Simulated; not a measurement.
# Infrared lines of AgCl

AgCl (space group Fm3̄m, No. 225); a = 5.355 Å. Zone-centre modes computed with LDA by linear response (a plane-wave cutoff of 1061 eV and 8 × 8 × 8 k-points). Each line is drawn with a width of 4 cm⁻¹, chosen for the plot; the lines are those of transverse modes, and the longitudinal ones of polar modes lie higher.

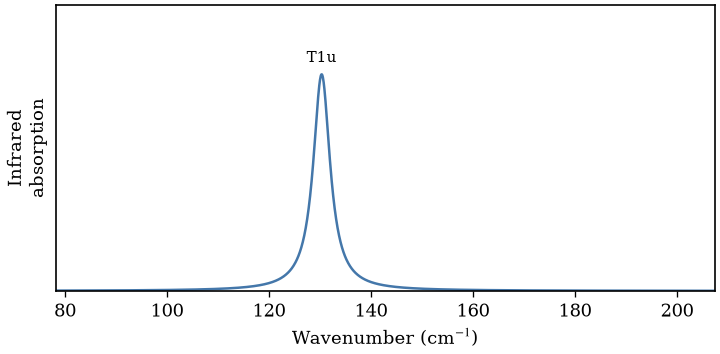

With two atoms in the primitive cell there are 3 optical modes. The two transverse ones lie at 130.3 cm⁻¹; the longitudinal one is lifted by its electric field. No mode appears in both spectra, as must be in a crystal with inversion symmetry. The vibrations raise the dielectric constant from 5.85 (electrons alone) to 11.52. By the Lyddane–Sachs–Teller relation the longitudinal partner of the single infrared mode then lies at 183 cm⁻¹.

Run time: 2.4 min on 4 threads of Intel Xeon Platinum 8124M at 3.00GHz (Skylake/Cascade Lake), shared host (DFPT phonons and Raman tensors, LDA, AgCl, 2 atoms, k-mesh 8×8×8, cutoff 1061.2 eV).
